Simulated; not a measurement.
**CCuO (charge −1): single-point calculation**

The run: single-point calculation of CCuO (Cu(CO)), charge −1, multiplicity 3. Method and program: UKS PBE-D4/def2-TZVPD.

The geometry comes from this level: r2SCAN-D4/def2-TZVP.

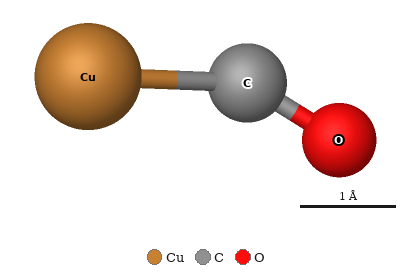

The structure (ball-and-stick view, seen at a tilt). Sticks mark near contacts. Bond lengths as drawn: C–Cu 1.86 Å and C–O 1.15 Å.

Key numbers

| quantity | value |
| --- | --- |
| outcome | converged |
| total energy | −47715.6441 eV |
| mean-field energy | −47715.5893 eV |
| dispersion energy | −0.0547 eV |
| ⟨S²⟩ | 2.005 |
| SCF solution under orbital rotations | stable |
| HOMO (either spin) | 2.22 eV |
| LUMO (either spin) | 2.03 eV |
| hardware | 4 threads of Arm Neoverse V2, 23 GiB of memory available, shared host |
| wall time | 1.4 s (CPU time 5.3 s) |
| peak memory | 0.23 GiB |

Notes

The highest filled orbital lies above zero: either the extra electron isn't bound at this level, or the self-interaction error of the functional lifts the level.

The input
```yaml
crystal:
  periodic: [false, false, false]
  atoms:
    - {symbol: Cu, position_ang: [-0.107573, 0.069576, -1.564803]}
    - {symbol: C, position_ang: [0.246059, -0.133304, 0.252131]}
    - {symbol: O, position_ang: [-0.138476, 0.063729, 1.312672]}
basis:
  gaussian: {orbitals: def2-TZVPD, initial_orbitals: start.molden}
total_charge: -1
magnetization: {spin_polarized: true, initial_magnetization: 2}
hamiltonian: {xc: pbe, dispersion: d4}
scf: {omitted_lower_state_checks: [starts]}
output: {orbitals: {seedname: orbitals}}
```

Launch command:
```bash
dft run in.yaml --threads 4 --pin off --events-out ev --progress --plain --max-ram 3916MiB
```

What the program printed
```
Functional definition: PBE
  name "PBE"
  cite "Perdew, Burke & Ernzerhof, Phys. Rev. Lett. 77, 3865 (1996) doi:10.1103/PhysRevLett.77.3865"
  parent pbe
  parameter kappa = 0.804
  parameter beta = 0.06672455060314922
  exchange = pbe_x(kappa = kappa, mu = beta*pi^2/3)
  correlation = pbe_c(beta = beta)
these checks for a lower state are left out or cut short: starts
827 factors; their error is unknown
mean field evaluation 1: about -47715.4383 eV, gradient 6.9e0 eV
mean field evaluation 2: about -47715.6028 eV, gradient 4.0e-1 eV
mean field evaluation 4: about -47715.5893 eV, gradient 9.2e-2 eV
mean field evaluation 8: about -47715.5893 eV, gradient 1.3e-5 eV
mean field evaluation 16: about -47715.5893 eV, gradient 7.5e-6 eV
mean field -47715.58929213 eV, -1753.5155636976 hartree, gradient 7.5e-6 eV, S^2 2.005026; 0 other end points of the search recorded, 0 dependent functions left out
reference -47715.58933178 eV, -1753.5155651548 hartree; 23, 21 occupied and 102, 104 virtual orbitals, 827 factors
Total energy: -47715.64406929 eV, -1753.5175767211 hartree
Checks for a lower state left out: starts
```

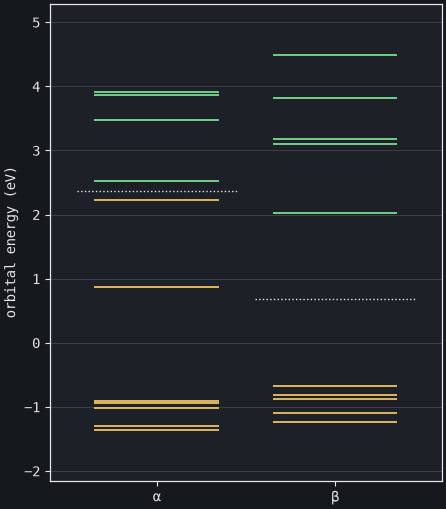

Orbital energies near the frontier for α and β spins; the dotted line parts filled from empty levels, and levels within 0.02 eV of each other stand side by side. α: highest filled 2.22 eV, lowest empty 2.52 eV, 0.30 eV apart; β: highest filled −0.67 eV, lowest empty 2.03 eV, 2.70 eV apart.
